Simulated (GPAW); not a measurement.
Two runs for the P K edge of atom 1 in BP (F-43m). Run A: GPAW, LDA, full core hole (charged cell), 12-atom cell with 5.6 Å between holes, 5×5×5 k points, dipole transitions, Gaussian full width 0.9 eV up to 4 eV, rising linearly to 3.5 eV at 25 eV. Run B differs in one choice.

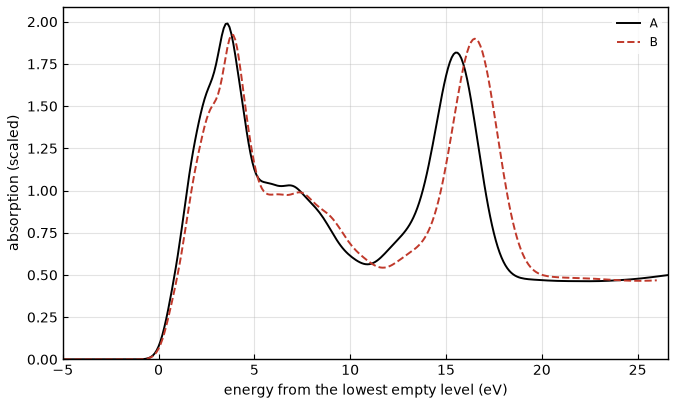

Energy from the lowest empty level; intensity scaled to a mean of 1 over the first 20 eV.

What was changed?
a) the volume of the cell
b) the broadening
c) the k mesh of the spectrum
d) the plane-wave cutoff

(a): run B changes the volume scale from 1 to 0.94. The scaled spectrum changes by 24 % r.m.s. A shift of +0.6 eV leaves 15 %. The highest intensity below 16 eV goes from 3.6 eV (1.99) to 3.8 eV (1.92). Other settings could leave a like mark; this is the one that was changed.

What the underlying runs cost (GPAW, LDA, BP, cutoff 430 eV), all on 4 MPI ranks of Arm Neoverse V1, shared host:

| run | atoms | k-mesh | spectrum's k-mesh | empty bands | core hole | wall time |
| --- | --- | --- | --- | --- | --- | --- |
| SCF | 2 | 9×9×9 | – | – | – | 3.2 s |
| core-level spectrum | 12 | 3×4×4 | 5×5×5 | 86 | FCH | 74 s |
| core-level spectrum | 12 | 3×4×4 | 5×5×5 | 81 | FCH | 69 s |

[Hosts, paths, dates, database ids (printed as entryN), source tags and the programs' standing remarks are cut or masked in the printed files.]

[Lists of maxima count a maximum above −3 eV only where it reaches 4 % of the highest in the window and stands out from its surroundings by 2 % of it (1.5 % where it reaches 55 %); shoulders and weaker maxima are passed over, and of the rest the first, up to two pre-edge ones and the few strongest are named.]
